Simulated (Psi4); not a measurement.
# SF2 (sulfur difluoride) at wB97X/def2-TZVP

What is the vertical ionisation energy of SF2 (sulfur difluoride) at wB97X/def2-TZVP? 

The results are computed with Psi4 1.11.

**Measured values to compare with.**

NIST CCCBDB quotes, for the gas: dipole moment 1.05 D.

How close the calculation comes is told below.

### 1 The system as given

The species is SF2 (3 atoms), meant as a singlet with charge 0. SMILES: `FSF`. The shape is that of a PBE0-D4/def2-TZVP optimisation.

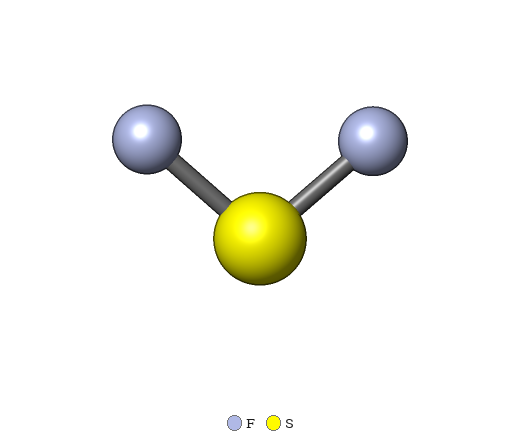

The structure, seen from a chosen angle (fluorine light blue, sulfur yellow).

### 2 Energy and gradient at wB97X/def2-TZVP

The input, input.json:

```json
{
  "schema_name": "qcschema_input",
  "schema_version": 1,
  "molecule": {
    "schema_name": "qcschema_molecule",
    "schema_version": 2,
    "symbols": ["F", "S", "F"],
    "geometry": [0.83174406, 2.10978473, 0.69050593, -1.13759623, 0.23910705, -0.59573616, 0.30583328, -2.34887288, -0.09476977],
    "molecular_charge": 0,
    "molecular_multiplicity": 1,
    "fix_symmetry": "c1",
    "fix_com": true,
    "fix_orientation": true
  },
  "driver": "gradient",
  "model": {
    "method": "wb97x",
    "basis": "def2-TZVP"
  },
  "keywords": {
    "reference": "rks",
    "puream": true,
    "e_convergence": 1e-09,
    "d_convergence": 1e-08,
    "scf_type": "pk",
    "dft_radial_points": 99,
    "dft_spherical_points": 590,
    "scf_properties": ["DIPOLE", "MULLIKEN_CHARGES", "WIBERG_LOWDIN_INDICES"]
  }
}
```

Started as:

```bash
psi4 --qcschema input.json -n 1 --memory 2200MB
```

stdout, cut to the lines that bear on the results:

```text
[...]
  Running in c1 symmetry.
[...]
  Nuclear repulsion =  113.601141045020313
[...]
  Multiplicity = 1
[...]
  Nalpha       = 17
  Nbeta        = 17
[...]
    Number of basis functions: 99
[...]
   @RKS iter   1:  -597.82741958633073   -2.67005e-01   4.49578e-03 DIIS/ADIIS
[...]
   @RKS iter  12:  -597.88119587753317   -6.82121e-13   1.67510e-09 DIIS
[...]
    Orbital Energies [Eh]
    ---------------------
    Doubly Occupied:
       1A    -88.978075     2A    -24.787541     3A    -24.787535
       4A     -8.153246     5A     -6.119996     6A     -6.114960
       7A     -6.099378     8A     -1.398419     9A     -1.355719
      10A     -0.865407    11A     -0.683880    12A     -0.645379
      13A     -0.629592    14A     -0.579407    15A     -0.561841
      16A     -0.539078    17A     -0.355520
[...]
  @RKS Final Energy:  -597.88119587753317
   => Energetics <=
    Nuclear Repulsion Energy =            113.6011410450203130
    One-Electron Energy =               -1054.0286386106338341
    Two-Electron Energy =                 377.3896618373684078
    DFT Exchange-Correlation Energy =     -34.8433601492880172
    Empirical Dispersion Energy =           0.0000000000000000
    VV10 Nonlocal Energy =                  0.0000000000000000
    Total Energy =                       -597.8811958775331732
[...]
 Multipole Moments:
 ------------------------------------------------------------------------------------
     Multipole            Electronic (a.u.)      Nuclear  (a.u.)        Total (a.u.)
 ------------------------------------------------------------------------------------
 L = 1.  Multiply by 2.5417464519 to convert [e a0] to [Debye]
 Dipole X            :          7.5786281           -7.9633436           -0.3847156
 Dipole Y            :         -1.5930676            1.6739194            0.0808518
 Dipole Z            :          3.9686833           -4.1701531           -0.2014698
 Magnitude           :                                                    0.4417388
[...]
  Mulliken Charges: (a.u.)
   Center  Symbol    Alpha    Beta     Spin     Total
       1     F     4.60069  4.60069  0.00000 -0.20138
       2     S     7.79862  7.79862  0.00000  0.40276
       3     F     4.60069  4.60069  0.00000 -0.20138
   Total alpha = 17.00000, Total beta = 17.00000, Total charge =  0.00000
  Wiberg Bond Indices using Orthogonal Lowdin Orbitals:
[...]
  -Total Gradient:
     Atom            X                  Y                   Z
    ------   -----------------  -----------------  -----------------
       1       -0.000327541101    -0.000024501718    -0.000181943738
       2        0.000723854491    -0.000154360684     0.000378822387
       3       -0.000307468307     0.000160205494    -0.000150350153
[...]
```

The result, in JSON:

```text
{
 "driver": "gradient",
 "model": {
  "method": "wb97x",
  "basis": "def2-TZVP"
 },
 "success": true,
 "return_result": [-0.00032754110099914024, -2.4501718189129384e-05, -0.00018194373800892172, 0.0007238544905412148, -0.00015436068411513182, 0.00037882238675547575, -0.0003074683074104634, 0.0001602054940922637, -0.0001503501525397799],
 "properties": {
  "calcinfo_nbasis": 99,
  "calcinfo_nmo": 99,
  "calcinfo_nalpha": 17,
  "calcinfo_nbeta": 17,
  "calcinfo_natom": 3,
  "nuclear_repulsion_energy": 113.60114104502031,
  "return_energy": -597.8811958775332,
  "return_gradient": [-0.00032754110099914024, -2.4501718189129384e-05, -0.00018194373800892172, 0.0007238544905412148, -0.00015436068411513182, 0.00037882238675547575, -0.0003074683074104634, 0.0001602054940922637, -0.0001503501525397799],
  "scf_one_electron_energy": -1054.0286386106338,
  "scf_two_electron_energy": 377.3896618373684,
  "scf_xc_energy": -34.84336014928802,
  "scf_dipole_moment": [-0.3847155645236011, 0.08085183763181747, -0.2014698190567814],
  "scf_total_energy": -597.8811958775332,
  "scf_total_gradient": [-0.00032754110099914024, -2.4501718189129384e-05, -0.00018194373800892172, 0.0007238544905412148, -0.00015436068411513182, 0.00037882238675547575, -0.0003074683074104634, 0.0001602054940922637, -0.0001503501525397799],
  "scf_iterations": 12
 }
}
```

It took 50 s on 1 thread of Intel Xeon at 2.50GHz (Skylake/Cascade Lake), shared host; peak memory 0.87 GiB.

### 3 The doublet cation: the energy at U-wB97X/def2-TZVP

The input, f2s.xyz:

```xyz
3
F2S
F      0.440140     1.116450     0.365400
S     -0.601990     0.126530    -0.315250
F      0.161840    -1.242970    -0.050150
```

The input, job.py:

```python
import psi4

psi4.set_memory('2200 MB')
psi4.set_num_threads(1)
psi4.core.set_output_file('psi4.out', False)

with open('f2s.xyz') as f:
    atoms = ''.join(f.readlines()[2:])
mol = psi4.geometry('1 2\n' + atoms + 'symmetry c1')

psi4.set_options({
    'basis': 'def2-TZVP',
    'reference': 'uks',
    'puream': True,
    'e_convergence': 1e-09,
    'd_convergence': 1e-08,
    'scf_type': 'pk',
    'dft_radial_points': 99,
    'dft_spherical_points': 590,
    'maxiter': 100,
})

result, w = psi4.energy("wb97x", molecule=mol, return_wfn=True)
psi4.oeprop(w, "MULLIKEN_CHARGES", "MAYER_INDICES", "LOWDIN_CHARGES")
print(f'wb97x energy: {result:.10f} Eh')
for k, v in sorted(psi4.core.scalar_variables().items()):
    print(f'{k:45s} {v:18.10f}')
```

Started as:

```bash
python job.py
```

psi4.out, cut to the lines that bear on the results:

```text
[...]
  Running in c1 symmetry.
[...]
  Nuclear repulsion =  113.601141047721853
[...]
  Multiplicity = 2
[...]
  Nalpha       = 17
  Nbeta        = 16
[...]
    Number of basis functions: 99
[...]
   @UKS iter   1:  -597.41161667423387    1.48798e-01   4.82875e-03 ADIIS/DIIS
[...]
   @UKS iter  12:  -597.50639078105360   -1.84173e-11   9.28384e-09 DIIS
[...]
   @S^2 Observed:                7.552230050E-01
[...]
  @UKS Final Energy:  -597.50639078105360
   => Energetics <=
    Nuclear Repulsion Energy =            113.6011410477218533
    One-Electron Energy =               -1042.4660568182202951
    Two-Electron Energy =                 365.9803657990613033
    DFT Exchange-Correlation Energy =     -34.6218408096165291
    Empirical Dispersion Energy =           0.0000000000000000
    VV10 Nonlocal Energy =                  0.0000000000000000
    Total Energy =                       -597.5063907810535966
[...]
 Multipole Moments:
 ------------------------------------------------------------------------------------
     Multipole            Electronic (a.u.)      Nuclear  (a.u.)        Total (a.u.)
 ------------------------------------------------------------------------------------
 L = 1.  Multiply by 2.5417464519 to convert [e a0] to [Debye]
 Dipole X            :         -0.1224744           -0.8932284           -1.0157028
 Dipole Y            :          0.0229101            0.1671378            0.1900480
 Dipole Z            :          0.0000000            0.0000000            0.0000000
 Magnitude           :                                                    1.0333298
[...]
  Mulliken Charges: (a.u.)
   Center  Symbol    Alpha    Beta     Spin     Total
       1     F     4.55446  4.46406  0.09040 -0.01852
       2     S     7.89108  7.07188  0.81920  1.03704
       3     F     4.55446  4.46406  0.09040 -0.01852
   Total alpha = 17.00000, Total beta = 16.00000, Total charge =  1.00000
  Lowdin Charges: (a.u.)
   Center  Symbol    Alpha    Beta     Spin     Total
       1     F     4.53766  4.43595  0.10171  0.02638
       2     S     7.92468  7.12809  0.79658  0.94723
       3     F     4.53766  4.43595  0.10171  0.02639
[...]
```

The script printed:

```text
wb97x energy: -597.5063907811 Eh
CURRENT ENERGY                                   -597.5063907811
CURRENT REFERENCE ENERGY                         -597.5063907811
DD SOLVATION ENERGY                                 0.0000000000
DFT FUNCTIONAL TOTAL ENERGY                      -597.5063907811
DFT TOTAL ENERGY                                 -597.5063907811
DFT VV10 ENERGY                                     0.0000000000
DFT XC ENERGY                                     -34.6218408096
GRID ELECTRONS ALPHA                               16.9999998090
GRID ELECTRONS BETA                                15.9999998608
GRID ELECTRONS TOTAL                               32.9999996697
NUCLEAR REPULSION ENERGY                          113.6011410477
ONE-ELECTRON ENERGY                             -1042.4660568182
PCM POLARIZATION ENERGY                             0.0000000000
PE ENERGY                                           0.0000000000
SCF ITERATION ENERGY                             -597.5063907811
SCF ITERATIONS                                     12.0000000000
SCF TOTAL ENERGY                                 -597.5063907811
TWO-ELECTRON ENERGY                               365.9803657991
XC GRID RADIAL POINTS                              99.0000000000
XC GRID SPHERICAL POINTS                          590.0000000000
XC GRID TOTAL POINTS                           167711.0000000000
```

Run time: 33 s. Hardware: 1 thread of Intel Xeon at 2.50GHz (Skylake/Cascade Lake), shared host; peak memory 0.87 GiB.

### 4 What came out

Level: wB97X/def2-TZVP.

| quantity | value |
| --- | --- |
| singlet SF2: total energy | -597.88120 Eh |
| singlet SF2: dipole moment | 1.12 D |
| singlet SF2: HOMO energy | -9.67 eV |
| singlet SF2: LUMO energy | 0.72 eV |
| singlet SF2: HOMO–LUMO gap | 10.40 eV |
| singlet SF2: largest force on an atom | 0.043 eV/Å |
| doublet cation: total energy | -597.50639 Eh |
| doublet cation: HOMO energy (highest over α and β) | -19.81 eV |
| doublet cation: LUMO energy (lowest over α and β) | -10.71 eV |
| doublet cation: ⟨S²⟩ | 0.755 |
| vertical ionisation energy (to the doublet cation) | 10.199 eV |

**Reading.** Removing an electron at fixed nuclei costs 10.20 eV (235 kcal/mol). −ε(HOMO) before ionisation, 9.67 eV, is 0.52 eV below this ionisation energy. At wB97X/def2-TZVP: The measured dipole moment is 1.05 D (NIST CCCBDB); the computed value is 0.07 D (7 %) too high. Mulliken charges (doublet cation) run from -0.02 on F1 to +1.04 on S2.
